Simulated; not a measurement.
# Si: the γ surface of a lattice plane, part 2 of 2

Aim: map the energy of Si (P6_3/mmc, No. 194; 8 atoms in the cell) over two coordinates, and find its wells, ridges and stiffness.

DFT PBE, scalar-relativistic, plane waves, PAW. The steps go on from the part before.

### 9 Point (3/12, 4/12) of the map's two axes

Input file input.yaml:

```yaml
crystal:
  lattice:
    - [-3.8510822046, 0.0, 0.0]
    - [-1.9255411023, -3.3351350213, 0.0]
    - [-1.6046175853, -1.1117116738, 12.7293621948]
  atoms:
    - { symbol: Si, position: [0.1067168242, 0.0311779878, 0.9064660365] }
    - { symbol: Si, position: [0.2317168242, 0.1978446545, 0.4064660365] }
    - { symbol: Si, position: [0.6275501575, 0.6145113212, 0.1564660365] }
    - { symbol: Si, position: [0.5025501575, 0.4478446545, 0.6564660365] }
    - { symbol: Si, position: [0.3099498425, 0.3021553455, 0.0935339635] }
    - { symbol: Si, position: [0.1849498425, 0.1354886788, 0.5935339635] }
    - { symbol: Si, position: [0.5807831758, 0.5521553455, 0.3435339635] }
    - { symbol: Si, position: [0.4557831758, 0.3854886788, 0.8435339635] }
basis:
  ecutwfc: 420
kpoints:
  mp_grid: { grid: [10, 10, 3] }
hamiltonian:
  xc: pbe
  pseudopotentials: { kind: paw, paw: { folder: soft_1 } }
scf:
  occupations: { method: gaussian, width: 0.05 }
output:
  forces: true
  stress: true
  eigenvalues: true
```

Started as:

```
$ dft run input.yaml --threads 2 --pin off --max-ram 4096MiB --backend cpu --events-out ev --progress --plain --runs-dir out
```

Output (excerpt; [...] marks lines left out):

```text
Warning: RAYON_NUM_THREADS=2 ignored (pool sized by the plan → 2); use --threads N
[...]
Pseudopotentials: kind: paw
Pseudopotential: Si, paw, valence charge 4, recommended cutoff 420 eV (normal), <dir>
Functional definition: PBE
[...]
Crystal: 8 atoms, lattice volume = 163.494 Å³
Basis set: ecut = 420 eV, 3211 PW (Γ), exchange–correlation on 54×54×180 points (8 copies of the dense FFT grid, shifted against one another)
[...]
  atom   5  Si     0.52985451     0.16931339    -0.40499454
  atom   6  Si     0.00226260    -0.00457797     0.02776024
  atom   7  Si    -0.00301265     0.03241367     0.06797873
  atom   8  Si    -0.00603282     0.00628256     0.05510628
[...]
--- Stress (GPa, compression-positive) ---
       -1.520983      -0.884519       1.411516
       -0.884519      -1.422317       0.634650
        1.411516       0.634650       0.468795
  P = ⅓ Tr σ = -0.8248 GPa (-8.248 kbar)
--- Band table (eV; the first three rows and the last of 152) ---
[... band rows left out ...]
[...]
```

Wall time 55 s (2 threads of Arm Neoverse N1, shared host); peak memory 0.69 GiB.

On the map this point reads 1.88 J/m².

### 10 The run at (2/12, 5/12) of the map's two axes

Input file input.yaml:

```yaml
crystal:
  lattice:
    - [-3.8510822046, 0.0, 0.0]
    - [-1.9255411023, -3.3351350213, 0.0]
    - [-1.4441558267, -1.3896395922, 12.7293621948]
  atoms:
    - { symbol: Si, position: [0.1822556606, -0.0443608485, 0.9064660365] }
    - { symbol: Si, position: [0.2655889939, 0.1639724848, 0.4064660365] }
    - { symbol: Si, position: [0.6405889939, 0.6014724848, 0.1564660365] }
    - { symbol: Si, position: [0.5572556606, 0.3931391515, 0.6564660365] }
    - { symbol: Si, position: [0.3177443394, 0.2943608485, 0.0935339635] }
    - { symbol: Si, position: [0.2344110061, 0.0860275152, 0.5935339635] }
    - { symbol: Si, position: [0.6094110061, 0.5235275152, 0.3435339635] }
    - { symbol: Si, position: [0.5260776727, 0.3151941819, 0.8435339635] }
basis:
  ecutwfc: 420
kpoints:
  mp_grid: { grid: [10, 10, 3] }
hamiltonian:
  xc: pbe
  pseudopotentials: { kind: paw, paw: { folder: soft_1 } }
scf:
  occupations: { method: gaussian, width: 0.05 }
output:
  forces: true
  stress: true
  eigenvalues: true
```

Started as:

```
$ dft run input.yaml --threads 2 --pin off --max-ram 4096MiB --backend cpu --events-out ev --progress --plain --runs-dir out
```

Output (excerpt; [...] marks lines left out):

```text
Warning: crystal.symmetry: narrowed to the stabiliser of the k-point mesh — unitary ops 2 → 1; excluded 1 operation that carries a point of the 10×10×3 mesh (shift [0, 0, 0]) off the mesh (the run samples exactly the mesh kpoints.mp_grid names, as under crystal.symmetry.detect: false, and [...]
Warning: RAYON_NUM_THREADS=2 ignored (pool sized by the plan → 2); use --threads N
[...]
[... 3 set-up lines as earlier in the session ...]
[...]
Crystal: 8 atoms, lattice volume = 163.494 Å³
[...]
  atom   2  Si     0.00877577    -0.00240341    -0.01026200
  atom   3  Si    -0.07860014     0.04675628     0.01095879
  atom   4  Si    -0.08599746     0.05014329    -0.20378667
  atom   5  Si     0.35131473    -0.20859068    -0.45690124
  atom   6  Si    -0.00087661     0.00037262     0.03130957
  atom   7  Si    -0.06512142     0.03238531     0.07801397
  atom   8  Si    -0.02181346     0.01197339     0.01753826
[...]
--- Stress (GPa, compression-positive) ---
       -0.894397      -1.048595       0.598310
       -1.048595      -2.128537      -0.362989
        0.598310      -0.362989       0.518290
  P = ⅓ Tr σ = -0.8349 GPa (-8.349 kbar)
--- Band table (eV; the first three rows and the last of 152) ---
[... band rows left out ...]
[...]
```

It took 56 s on 2 threads of Arm Neoverse N1, shared host; peak memory 0.69 GiB.

On the map this point reads 1.83 J/m².

### 11 Changing settings: mp_grid.grid [15, 15, 4], occupations.width 0.005, n_extra_bands 1

Edit input.yaml of step 10 so:

```diff
@@ -17,3 +17,3 @@
 kpoints:
-  mp_grid: { grid: [10, 10, 3] }
+  mp_grid: { grid: [15, 15, 4] }
 hamiltonian:
@@ -22,6 +22,7 @@
 scf:
-  occupations: { method: gaussian, width: 0.05 }
+  occupations: { method: gaussian, width: 0.005 }
+  n_extra_bands: 1
 output:
   forces: true
+  eigenvalues: true
   stress: true
-  eigenvalues: true
```

Started as:

```
$ dft run input.yaml --threads 2 --pin off --max-ram 4096MiB --backend cpu --events-out ev --progress --plain --runs-dir out
```

Output (excerpt; [...] marks lines left out):

```text
Warning: crystal.symmetry: narrowed to the stabiliser of the k-point mesh — unitary ops 2 → 1; excluded 1 operation that carries a point of the 15×15×4 mesh (shift [0, 0, 0]) off the mesh (the run samples exactly the mesh kpoints.mp_grid names, as under crystal.symmetry.detect: false, and [...]
Warning: RAYON_NUM_THREADS=2 ignored (pool sized by the plan → 2); use --threads N
scf.n_extra_bands = 1 over 16 filled bands (N_el = 32.0): the run solves 17 bands
[...]
[... 3 set-up lines as earlier in the session ...]
[...]
  atom   5  Si     0.35156909    -0.20489825    -0.44988867
  atom   6  Si    -0.01713441     0.01222237     0.04761959
  atom   7  Si    -0.05801625     0.03356831     0.10672760
  atom   8  Si    -0.02392341     0.01265032     0.03924267
[...]
--- Stress (GPa, compression-positive) ---
       -0.867234      -1.032456       0.569293
       -1.032456      -2.076266      -0.374576
        0.569293      -0.374576       0.462212
  P = ⅓ Tr σ = -0.8271 GPa (-8.271 kbar)
--- Band table (eV; the first three rows and the last of 451) ---
  k-point 0: bands = ["-5.8121", "-5.0832", "-5.0040", "-3.6318", "-0.7111", "1.9889", "2.4273", "4.8505", "4.8863", "4.9053", "5.1428", "5.5627", "5.8147", "5.9213", "6.0406", "6.2615", "7.4283"]
[...]
```

It took 2.6 min on 2 threads of Arm Neoverse N1, shared host; peak memory 1.2 GiB.

```
    run     ending        energy change  pressure (GPa)  gap (eV)  force (eV/Å)  cycles     time
step 10  converged                    0            -0.8      0.00          0.61       9     56 s
variant  converged  -0.3 meV/atom (σ→0)            -0.8      0.00          0.61       9  2.6 min
```

Changing the k-point mesh, smearing and band count hardly moves the energy: -0.3 meV/atom. Cost: 2.6 min against 56 s.

### 12 Grid point (3/12, 3/12) of the map's two axes

Input file input.yaml:

```yaml
crystal:
  lattice:
    - [-3.8510822046, 0.0, 0.0]
    - [-1.9255411023, -3.3351350213, 0.0]
    - [-1.4441558267, -0.8337837553, 12.7293621948]
  atoms:
    - { symbol: Si, position: [0.1067168242, 0.1067168242, 0.9064660365] }
    - { symbol: Si, position: [0.2317168242, 0.2317168242, 0.4064660365] }
    - { symbol: Si, position: [0.6275501575, 0.6275501575, 0.1564660365] }
    - { symbol: Si, position: [0.5025501575, 0.5025501575, 0.6564660365] }
    - { symbol: Si, position: [0.3099498425, 0.3099498425, 0.0935339635] }
    - { symbol: Si, position: [0.1849498425, 0.1849498425, 0.5935339635] }
    - { symbol: Si, position: [0.5807831758, 0.5807831758, 0.3435339635] }
    - { symbol: Si, position: [0.4557831758, 0.4557831758, 0.8435339635] }
basis:
  ecutwfc: 420
kpoints:
  mp_grid: { grid: [10, 10, 3] }
hamiltonian:
  xc: pbe
  pseudopotentials: { kind: paw, paw: { folder: soft_1 } }
scf:
  occupations: { method: gaussian, width: 0.05 }
output:
  forces: true
  stress: true
  eigenvalues: true
  write_density: true
  write_potential: true
  elf: true
  volumetric_format: npy
```

Started as:

```
$ dft run input.yaml --threads 2 --pin off --max-ram 4096MiB --backend cpu --events-out ev --progress --plain --runs-dir out
```

Output (excerpt; [...] marks lines left out):

```text
Warning: RAYON_NUM_THREADS=2 ignored (pool sized by the plan → 2); use --threads N
[...]
[... 3 set-up lines as earlier in the session ...]
[...]
Crystal: 8 atoms, lattice volume = 163.494 Å³
Basis set: ecut = 420 eV, 3193 PW (Γ), exchange–correlation on 54×54×180 points (8 copies of the dense FFT grid, shifted against one another)
[...]
  atom   5  Si     0.94295449     0.54441503    -0.51970231
  atom   6  Si    -0.00118905    -0.00068650     0.04823707
  atom   7  Si     0.04957431     0.02862174     0.09940171
  atom   8  Si     0.00083961     0.00048475     0.06187236
[...]
--- Stress (GPa, compression-positive) ---
       -1.835843      -1.049034       2.860660
       -1.049034      -0.624523       1.651603
        2.860660       1.651603      -0.014062
  P = ⅓ Tr σ = -0.8248 GPa (-8.248 kbar)
--- Band table (eV; the first three rows and the last of 86) ---
[... band rows left out ...]
[...]
```

Wall time 42 s (2 threads of Arm Neoverse N1, shared host); peak memory 0.54 GiB.

Axes a, b and c in the maps are those of this run's conventional cell (a, b, c = 6.670, 3.851, 12.838 Å).

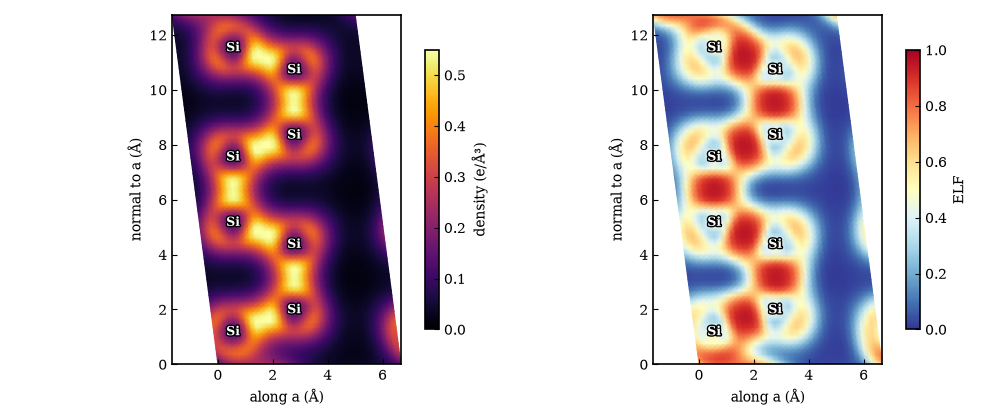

Density (left) and ELF (right) in a lattice plane of the grid's cell (edges 6.67 and 12.84 Å, at 0.000 of the third edge), which holds Si. Only atoms in the plane are labelled. Both are smooth fields of the valence electrons: close to the nuclei they are not physical.

Outside the cores ELF peaks at 0.95 on the Si–Si line, 1.2 Å from Si.

On the map this point reads 1.61 J/m².

### 13 The map

19 points were computed, 125 more follow by symmetry. Energies in J/m², from the perfect crystal:

```tsv
slide along a2 ↓, slide along a1 →	0/12	1/12	2/12	3/12	4/12	5/12	6/12	7/12	8/12	9/12	10/12	11/12
11/12	0.06	0.06	0.19	0.45	0.86	1.34	1.70	1.70	1.34	0.86	0.45	0.19
10/12	0.25	0.19	0.25	0.45	0.79	1.23	1.64	1.83	1.64	1.23	0.79	0.45
9/12	0.59	0.45	0.45	0.59	0.86	1.23	1.61	1.88	1.88	1.61	1.23	0.86
8/12	1.05	0.86	0.79	0.86	1.05	1.34	1.64	1.88	1.97	1.88	1.64	1.34
7/12	1.51	1.34	1.23	1.23	1.34	1.51	1.70	1.83	1.88	1.88	1.83	1.70
6/12	1.73	1.70	1.64	1.61	1.64	1.70	1.73	1.70	1.64	1.61	1.64	1.70
5/12	1.51	1.70	1.83	1.88	1.88	1.83	1.70	1.51	1.34	1.23	1.23	1.34
4/12	1.05	1.34	1.64	1.88	1.97	1.88	1.64	1.34	1.05	0.86	0.79	0.86
3/12	0.59	0.86	1.23	1.61	1.88	1.88	1.61	1.23	0.86	0.59	0.45	0.45
2/12	0.25	0.45	0.79	1.23	1.64	1.83	1.64	1.23	0.79	0.45	0.25	0.19
1/12	0.06	0.19	0.45	0.86	1.34	1.70	1.70	1.34	0.86	0.45	0.19	0.06
0/12	0.00	0.06	0.25	0.59	1.05	1.51	1.73	1.51	1.05	0.59	0.25	0.06
```

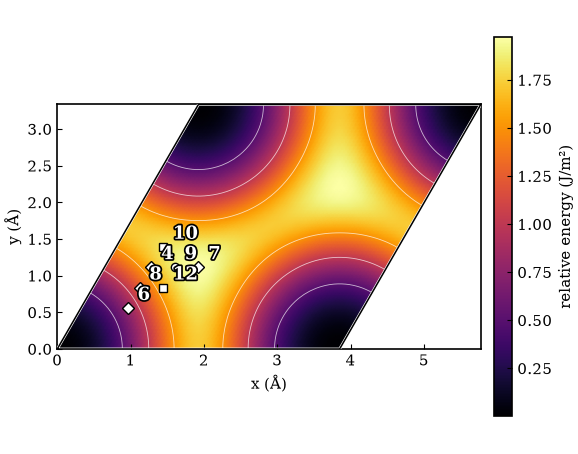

The map; numbers mark the steps of this session that print a point's run. Drawn: a smooth colour map, the outline of one cell of the plane. Between grid points the surface is interpolated.

The pressure (GPa) at each point:

```csv
"slide along a2 ↓, slide along a1 →",0/12,1/12,2/12,3/12,4/12,5/12,6/12,7/12,8/12,9/12,10/12,11/12
11/12,−0.10,−0.10,−0.29,−0.55,−0.74,−0.81,−0.81,−0.81,−0.81,−0.74,−0.55,−0.29
10/12,−0.36,−0.29,−0.36,−0.55,−0.72,−0.81,−0.82,−0.83,−0.82,−0.81,−0.72,−0.55
9/12,−0.63,−0.55,−0.55,−0.63,−0.74,−0.81,−0.82,−0.82,−0.82,−0.82,−0.81,−0.74
8/12,−0.78,−0.74,−0.72,−0.74,−0.78,−0.81,−0.82,−0.82,−0.82,−0.82,−0.82,−0.81
7/12,−0.80,−0.81,−0.81,−0.81,−0.81,−0.80,−0.81,−0.83,−0.82,−0.82,−0.83,−0.81
6/12,−0.81,−0.81,−0.82,−0.82,−0.82,−0.81,−0.81,−0.81,−0.82,−0.82,−0.82,−0.81
5/12,−0.80,−0.81,−0.83,−0.82,−0.82,−0.83,−0.81,−0.80,−0.81,−0.81,−0.81,−0.81
4/12,−0.78,−0.81,−0.82,−0.82,−0.82,−0.82,−0.82,−0.81,−0.78,−0.74,−0.72,−0.74
3/12,−0.63,−0.74,−0.81,−0.82,−0.82,−0.82,−0.82,−0.81,−0.74,−0.63,−0.55,−0.55
2/12,−0.36,−0.55,−0.72,−0.81,−0.82,−0.83,−0.82,−0.81,−0.72,−0.55,−0.36,−0.29
1/12,−0.10,−0.29,−0.55,−0.74,−0.81,−0.81,−0.81,−0.81,−0.74,−0.55,−0.29,−0.10
0/12,0.01,−0.10,−0.36,−0.63,−0.78,−0.80,−0.81,−0.80,−0.78,−0.63,−0.36,−0.10
```

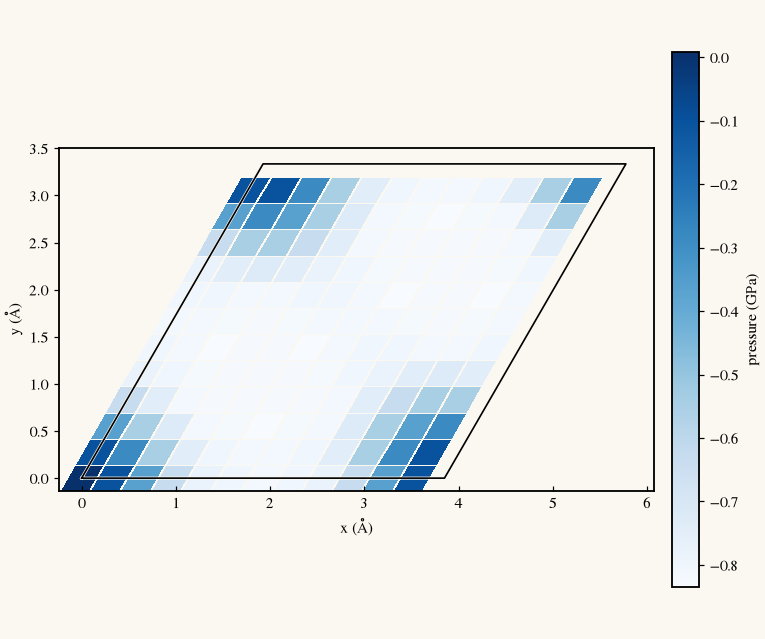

The pressure over the grid. Drawn: one coloured cell a grid point, the outline of one cell of the plane.

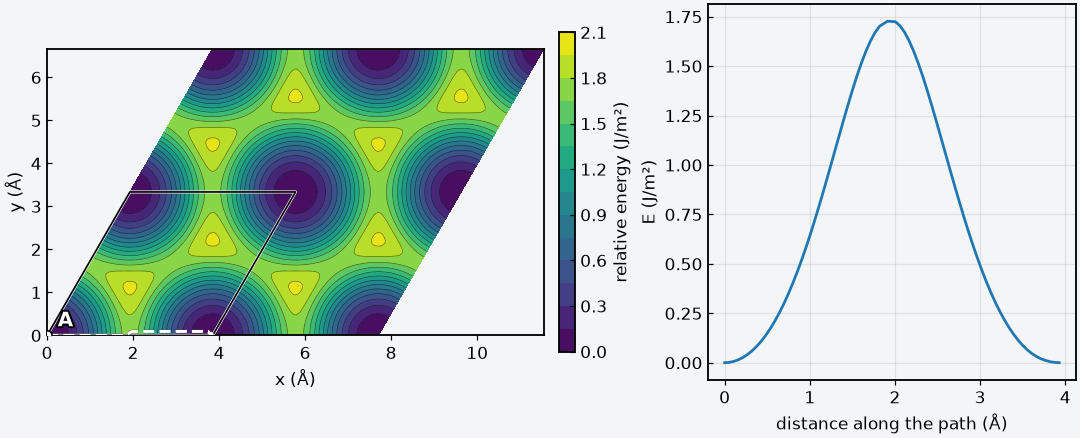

The easiest path on the interpolated surface, from A. In the figure: filled contours, a line along the lowest path, the outline of one cell of the 2 × 2 shown, the energy along the path at the right. Between grid points the surface is interpolated.

### 14 Results

This closing draws on all 2 parts.

```
                                                                                              quantity                                                                                                                value
                                                                                          lowest point                                                                        (0/12, 0/12) of the map's two axes, 0.00 J/m²
                                                                                highest computed point                                                       (4/12, 4/12) of the map's two axes, 1.97 J/m² above the lowest
                                                                                        pressure (GPa)  −0.83 at (2/12, 5/12) of the map's two axes to 0.01 at (0/12, 0/12) of the map's two axes; 0.01 at the lowest point
                                                                                   time for all points                                                                                     13 min on 2 threads, shared host
                                                           step 5, run with xc pbesol (against step 4)                    converged; the pressure goes from -0.8 to -2.7 GPa; the largest force goes from 1.10 to 1.07 eV/Å
step 11, run with mp_grid.grid [15, 15, 4], occupations.width 0.005, n_extra_bands 1 (against step 10)                                                                                                        -0.3 meV/atom
```

**Reading.** The lowest computed point is at (0/12, 0/12) of the map's two axes, which is the perfect crystal itself. No other kind of well shows on this grid. The highest computed point, (4/12, 4/12) of the map's two axes, lies 1.97 J/m² above the lowest. On the interpolated surface the easiest way out of the lowest well to its copy in the next cell or period passes a barrier of about 1.7 J/m². The gap closes in part of the range. With the other coordinates free, the energies away from the reference would be the same or lower.

The gaps are Kohn-Sham values of a semilocal functional, not quasiparticle or optical gaps. Such gaps usually fall short of the measured ones.
